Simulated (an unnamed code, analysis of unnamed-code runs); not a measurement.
# BaSnF6 (R-3), nudged elastic band: F_i by the interstitialcy path (q = 0), part 3 of 3

How high is the barrier when F changes place in BaSnF6 (R-3)? The case: F_i by the interstitialcy path, charge 0, in a cell of 64 host atoms with 1 F put in.

unnamed code; plane-wave PAW DFT, PBEsol; nudged elastic band between two relaxed defect structures.

So far, barrier forward (eV): step 4 (nudged elastic band, charge 0, PBEsol) 0.239; step 6 (barrier from single points, PBEsol, denser k-mesh) 0.239; step 8 (barrier from single points, LDA, LDA PBEsol, analysis of unnamed-code runs) 0.221.

### 9. Single point at the top of the path, PBEsol

A single point at the top of the band gives the levels near the gap and the populations there.

This step: plane-wave PAW DFT, PBEsol; single point of a defect supercell on a structure of the PBEsol path.

Input file q0_M1.top.probe/input.yaml:

```yaml
crystal:
  lattice:
    - [7.42103037, 4.28453385, 4.90544117]
    - [-7.42103037, 4.28453385, 4.90544117]
    - [0.0, -8.5690678, 4.90544108]
  atoms:
    - { symbol: Ba, position: [-0.02147563, 0.00309974, -0.01939125] }
    - { symbol: Sn, position: [0.2503687, 0.2562245, 0.25998089] }
[... 1 atom line left out ...]
    - { symbol: F, position: [0.19786522, -0.01628561, 0.13401685] }
    - { symbol: F, position: [0.41871446, 0.22324218, 0.37552451] }
[... 1 atom line left out ...]
    - { symbol: F, position: [0.36712671, 0.41787246, 0.21353852] }
    - { symbol: F, position: [0.08730861, 0.26973126, 0.12657292] }
[... 1 atom line left out ...]
    - { symbol: Sn, position: [0.25204699, 0.25121911, 0.74932761] }
    - { symbol: F, position: [0.12733012, 0.08801002, 0.78286824] }
[... 1 atom line left out ...]
    - { symbol: F, position: [0.41488942, 0.21488548, 0.87189385] }
    - { symbol: F, position: [0.21586798, 0.37055217, 0.91451812] }
[... 18 atom lines left out ...]
    - { symbol: Ba, position: [0.50224848, -0.00559504, -0.00401984] }
[... 6 atom lines left out ...]
    - { symbol: F, position: [0.58668553, 0.29230385, 0.12689478] }
[... 24 atom lines left out ...]
    - { symbol: F, position: [0.31569836, 0.15087484, 0.09596908] }
basis:
  ecutwfc: 420
  xc_grid: 2
hamiltonian:
  xc: pbesol
kpoints:
  mp_grid: { grid: [1, 1, 1], shift: [0.25, 0.25, 0.25] }
magnetization:
  spin_polarized: true
  initial_magnetization: 1
  spin_locking: { lock_magnetization: hard }
scf:
  occupations: { method: fixed }
  max_iter: 120
output:
  forces: true
  eigenvalues: true
  eigenstates: { localisation: true }
  populations: true
  write_density: true
  write_potential: true
  volumetric_format: npy
  elf: true
checkpoint:
  write: "../q0_M1.top.probe.run"
  compress: false
  write_wavefunctions: false
  write_every: 100000
```

Command:

```sh
$ dft run input.yaml --threads 32 --pin off --max-ram 84787MiB --backend cuda --events-out ev --progress --plain --runs-dir out --max-vram 78GiB
```

What it wrote:

```text
[...]
Crystal: 65 atoms, lattice volume = 935.830 Å³
Basis set: ecut = 420 eV, 18341 PW (Γ), exchange–correlation on 144×144×144 points (8 copies of the dense FFT grid, shifted against one another)
Bands: 333, of which v1, the nominal top of the filled ones, is band 268 counted from 1 (267 counted from 0)
[...]
SCF iter   2: F=—  HF=-133793.494651 eV  |F-HF|=—  |Δ(HF+E_count)|=    2.32e1  Δρ=2.85e-2 (↑2.59e-2 ↓2.85e-2)  dr2=3.09e1  dr2_m=5.91e-1  M=1.000 μB ∫|m|=1.095 μB  β_m=0.44  ethr=3.10e-3  ⟨swp⟩=4.0  H [...]
[...]
SCF iter   5: F=—  HF=-133780.074432 eV  |F-HF|=—  |Δ(HF+E_count)|=   2.77e-1  Δρ=3.45e-3 (↑2.33e-3 ↓3.45e-3)  dr2=2.62e-1  dr2_m=1.05e-2  M=1.000 μB ∫|m|=1.109 μB  β_m=0.63  ethr=3.54e-4  ⟨swp⟩=3.0   [...]
SCF iter   6: F=—  HF=-133780.093991 eV  |F-HF|=—  |Δ(HF+E_count)|=   1.96e-2  Δρ=2.46e-3 (↑1.64e-3 ↓2.46e-3)  dr2=1.15e-1  dr2_m=3.53e-3  M=1.000 μB ∫|m|=1.111 μB  β_m=0.55  ethr=4.90e-5  ⟨swp⟩=3.5   [...]
[...]
SCF 1 converged in 14 iterations: F = -133780.087468 eV  dr2 = 2.35e-8
[...]
SCF converged after 14 iterations
[...]
--- Löwdin populations: 65 sites ---
[...]
spilling = 0.005398 (of n_electrons = 535.000000)
[...]
```

Run time: 2.4 s. Hardware: 1 × NVIDIA GB200 with 32 threads of Arm Neoverse V2, shared host; peak memory 1.5 GiB.

This step gave:

```
free energy                           : -133780.0875 eV
total moment                          : 1 μB
integral of the absolute spin density : 1.111 μB
spin contamination                    : 0.002375
```

States next to the filling edge at the first k-point, on the run's own zero (eigenstates.tsv). The participation number counts the atoms that a state is spread over, of 65; bands count from 0.

```csv
spin,band,energy (eV),occupation,participation,largest share on,share
down,261,3.268,1.00,24.6,F51,0.07
down,262,3.292,1.00,19.0,F21,0.13
down,263,3.346,1.00,21.0,F37,0.13
down,264,3.385,1.00,18.0,F12,0.13
down,265,3.587,1.00,4.8,F23,0.36
down,266,3.754,1.00,3.5,F4,0.43
down,267,4.818,0.00,2.6,F4,0.54
down,268,9.163,0.00,47.5,Sn2,0.05
down,269,9.513,0.00,23.6,Sn2,0.11
down,270,9.561,0.00,35.7,Sn18,0.08
down,271,9.635,0.00,27.4,Sn34,0.10
up,262,3.282,1.00,23.5,F28,0.11
up,263,3.303,1.00,27.4,F37,0.09
up,264,3.375,1.00,13.9,F12,0.17
up,265,3.432,1.00,6.8,F4,0.24
up,266,3.499,1.00,6.9,F23,0.31
up,267,3.557,1.00,4.9,F3,0.37
up,268,9.154,0.00,46.6,Sn2,0.06
up,269,9.498,0.00,22.3,Sn2,0.13
up,270,9.547,0.00,29.4,Sn18,0.12
up,271,9.632,0.00,29.1,Sn34,0.09
up,272,9.658,0.00,24.1,Sn58,0.13
```

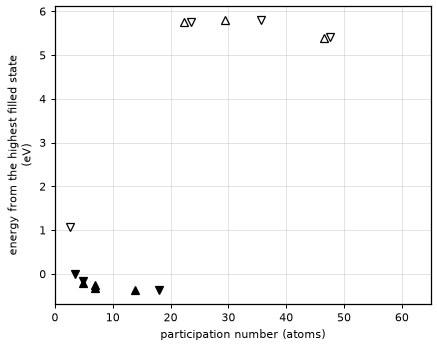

States next to the filling edge at the first k-point: energy against spread. Filled marks are occupied, open marks empty; triangles up and down are the spins.

Under PBEsol at one point at (¼, ¼, ¼), the highest filled state is spin down, spread over 3 of 65 atoms, and the lowest empty one, 1.06 eV above it, is spin down, spread over 3 of 65 atoms.

The largest moments in the atoms' spheres: F4 0.55, F65 0.27, F24 0.14, F7 0.01, F19 0.01, F13 0.01 μB.

### 10. Summary of results

```yaml
barrier_forward: 0.24 eV (in doubt, see below)
barrier_backward: 0.24 eV
end_less_start: 0.00 eV
hop_length: 2.12 Å
band_iterations_as_the_log_counts_them: 11
barrier_from_single_points_pbesol_denser_k_mesh: 0.24 eV (in doubt, see below)
barrier_from_single_points_lda: 0.22 eV (in doubt, see below)
```

In words: The top of the band lies 0.24 eV above the start and 0.24 eV above the end. The path has 2 maxima, and only the highest was climbed; it lies 0.18 eV above the dip at image 3. With an assumed prefactor of 1e13 per second it gives one hop a second along this one path at about 90 K; whether such hops link up through the crystal wasn't checked. The move is shared: F4 goes 2.47 Å and F65, whose hop length is listed, 2.12 Å. Across functionals on this path (PBEsol 0.239 and LDA 0.221 eV) the forward values spread by 0.018 eV. The order of the top as a saddle was not checked for all atoms, so a bent path could be lower. What this leaves open: one k-point off the zone centre stands for the whole zone; PBEsol makes the gap too small and tends to spread out bound carriers; spin–orbit coupling, which can matter with heavy atoms, is left out.

[Logs are printed without paths, hosts, clocks, repeated set-up lines and the standing remarks that a program may print on its own settings, such as how far it seeks lower states.]

[Hosts, paths, dates, database ids (printed as entryN), source tags and the programs' standing remarks are cut or masked in the printed files.]
